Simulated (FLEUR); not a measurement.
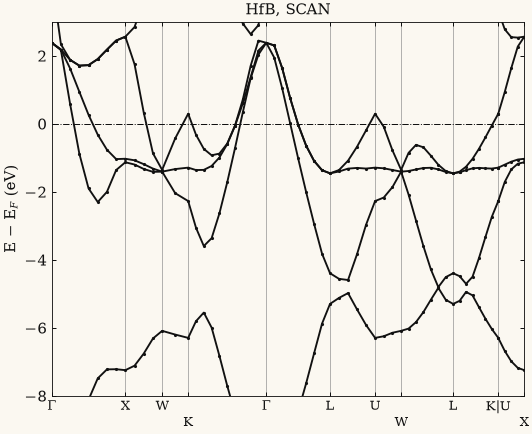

Band structure. Energies are counted from the Fermi level. The path has few k points, so lines between them are rough.

**What lattice type does the k path imply?**

A face-centred cubic lattice: the path Γ–X–W–K–Γ–L–U–W–L–K|U–X runs through the special points of its Brillouin zone.

System: rocksalt HfB, space group Fm-3m (No. 225), 2 atoms in the primitive cell.

```
Hf B
1.0
     0.00000    2.31000    2.31000
     2.31000    0.00000    2.31000
     2.31000    2.31000    0.00000
Hf B
1 1
Direct
  0.50000 0.50000 0.50000
  0.00000 0.00000 0.00000
```

Method: SCAN, all-electron, no spin polarisation, no spin-orbit coupling, 10×10×10 k mesh, Fermi-Dirac smearing of 0.05 eV (FLEUR).

**Metal, semiconductor or insulator?**

A metal: bands cross the Fermi level along this path.

**Which levels at X lie nearest to the Fermi level?**

At X the nearest levels lie 1.03 eV below and 2.56 eV above the Fermi level.

The meta-GGA is that of a development version, with a GGA for the radial functions and cores and without core tails. Spin-orbit coupling is left out, which matters for Hf. Bands are joined in order of energy, so crossings between the computed points show as kinks or gaps.

A run of the SCAN band structure behind this (2 atoms in its input) took 85 s of wall time on one thread of Arm Neoverse N1. Launch command: `inpgen -f crystal.txt -profile fastHighL; fleur_MPI; fleur_MPI (bands)`. The host was shared with other jobs.
